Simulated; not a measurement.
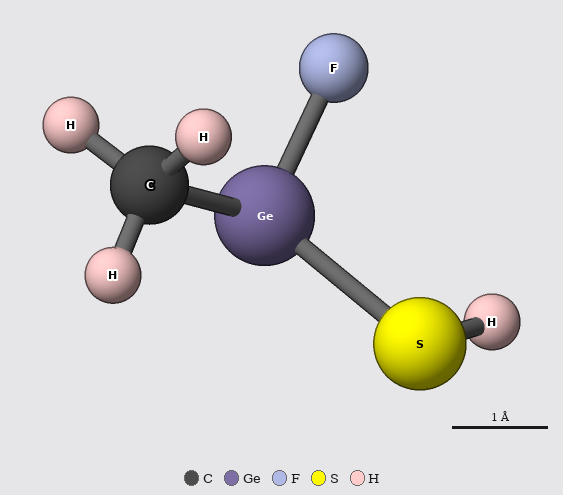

Fig. 1: The structure (ball-and-stick view, seen at a tilt). Sticks mark near contacts. Bond lengths as drawn: C–Ge 1.96 Å, C–H 1.09 Å, F–Ge 1.76 Å, Ge–S 2.23 Å and H–S 1.34 Å.

Single-point calculation of CH4FGeS

- system: CH4FGeS, multiplicity 2, SMILES [CH3][Ge]([F])[SH]
- method: UKS B97/cc-pVTZ-DK

The geometry comes from this level: PBE0-D4/def2-TZVP. Figures and captions count atoms from 1; the log counts them from 0 in places.

**Input**
```yaml
crystal:
  periodic: [false, false, false]
  atoms:
    - {symbol: C, position_ang: [-0.130243, 1.168152, -0.598014]}
    - {symbol: Ge, position_ang: [0.545877, -0.635562, -0.236806]}
    - {symbol: F, position_ang: [1.801634, -0.444551, 0.974449]}
    - {symbol: S, position_ang: [-1.094835, -1.824949, 0.692504]}
    - {symbol: H, position_ang: [-1.007914, 1.110541, -1.241883]}
    - {symbol: H, position_ang: [-0.395923, 1.621674, 0.358797]}
    - {symbol: H, position_ang: [0.644463, 1.760981, -1.082776]}
    - {symbol: H, position_ang: [-0.270960, -2.813384, 1.077929]}
basis:
  gaussian: {orbitals: cc-pVTZ-DK, nuclear_model: gaussian}
magnetization: {spin_polarized: true, initial_magnetization: 1}
hamiltonian: {xc: {name: B97}}
accuracy: high
output: {forces: true}
```

Hardware: 4 threads of Intel Xeon, 15 GiB of memory available, shared host.

Launched with:
```bash
dft run in.yaml --threads 4 --pin off --events-out ev --progress --plain --max-ram 10444MiB
```

**What the program printed**
```
Functional definition: B97
  name "B97"
  cite "Becke, J. Chem. Phys. 107, 8554 (1997) doi:10.1063/1.475007"
  parameter cx = 0.1943
  parameter cx0 = 0.8094
  parameter cx1 = 0.5073
  parameter cx2 = 0.7481
  parameter css0 = 0.1737
  parameter css1 = 2.3487
  parameter css2 = -2.4868
  parameter cos0 = 0.9454
  parameter cos1 = 0.7471
  parameter cos2 = -4.5961
  exchange = spin_sum(e_x_unif_s*poly(b97_u_x, cx0, cx1, cx2)) + cx*exact_x
  correlation = spin_sum(e_c_pw_same_spin*poly(b97_u_same, css0, css1, css2))
      + integral(e_c_pw_opposite_spin*poly(b97_u_opposite, cos0, cos1, cos2))
3298 factors; integrals over basis functions are off by at most 4.6e-9 eV
mean field evaluation 1: about -71787.8944 eV, gradient 4.4e1 eV
mean field evaluation 2: about -71777.2019 eV, gradient 6.8e1 eV
mean field evaluation 4: about -71795.6579 eV, gradient 4.5e0 eV
mean field evaluation 8: about -71795.8135 eV, gradient 2.6e-1 eV
mean field evaluation 16: about -71795.8139 eV, gradient 3.2e-4 eV
mean field -71795.81392767 eV, -2638.4474968914 hartree, gradient 5.1e-8 eV, S^2 0.752588; 0 other end points of the search recorded, 0 dependent functions left out
the calculation of the forces begins
reference -71795.81393007 eV, -2638.4474969795 hartree; 34, 33 occupied and 159, 160 virtual orbitals, 3298 factors
Total energy: -71795.81393007 eV, -2638.4474969795 hartree
Relativity: scalar
Atom 0 at    -0.130243     1.168152    -0.598014 Å, force    -0.094445     0.266083    -0.028809 eV/Å
Atom 1 at     0.545877    -0.635562    -0.236806 Å, force     0.148235    -0.100781    -0.336765 eV/Å
Atom 2 at     1.801634    -0.444551     0.974449 Å, force     0.226920     0.041553     0.212830 eV/Å
Atom 3 at    -1.094835    -1.824949     0.692504 Å, force    -0.342617    -0.126284     0.114111 eV/Å
Atom 4 at    -1.007914     1.110541    -1.241883 Å, force    -0.014080    -0.010452    -0.016430 eV/Å
Atom 5 at    -0.395923     1.621674     0.358797 Å, force    -0.004962     0.017505     0.018208 eV/Å
Atom 6 at     0.644463     1.760981    -1.082776 Å, force     0.019100     0.005449    -0.011869 eV/Å
Atom 7 at    -0.270960    -2.813384     1.077929 Å, force     0.061849    -0.093072     0.048725 eV/Å
Dipole moment:    -0.145348     0.132509    -0.313541 e Å
```

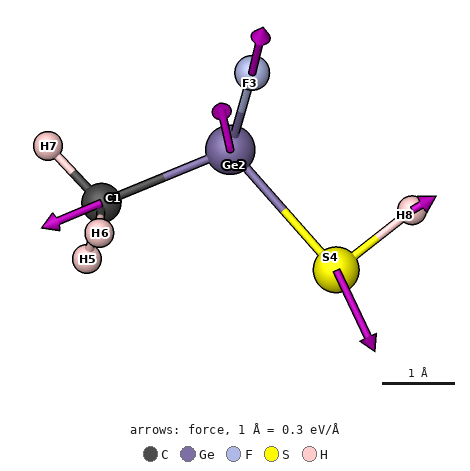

Fig. 2: Forces on the atoms as pink arrows (ball-and-stick view, seen at a tilt; atoms are numbered from 1 in the order of the input); the smallest are left out. The largest act on S4 (0.38 eV/Å); Ge2 (0.38 eV/Å); F3 (0.31 eV/Å); C1 (0.28 eV/Å), among others. The geometry is not a stationary point of this energy.

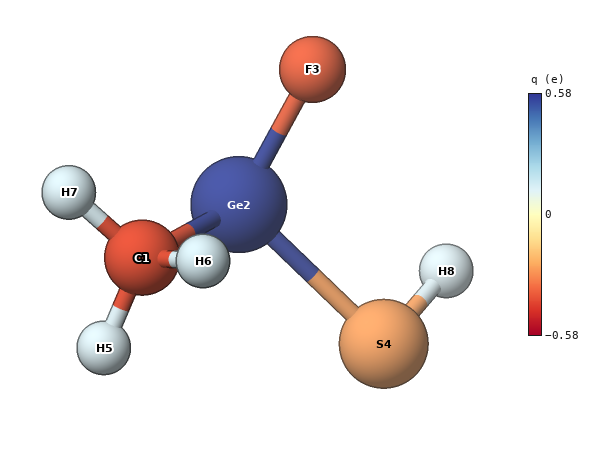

Fig. 3: Mulliken charges, as the colour of each atom (ball-and-stick view, seen at a tilt; atoms are numbered from 1 in the order of the input; Mulliken charges depend strongly on the basis). By element: C −0.40, Ge +0.55, F −0.37, S −0.26 and H +0.11 to +0.13 e.

**Summary**

- outcome: converged
- total energy: −71795.8139 eV
- ⟨S²⟩: 0.753
- SCF solution under orbital rotations: stable
- largest force (length of the vector): 0.383 eV/Å
- dipole moment: 1.78 D
- wall time: 42 s (CPU time 2.7 min)
- peak memory: 1.8 GiB
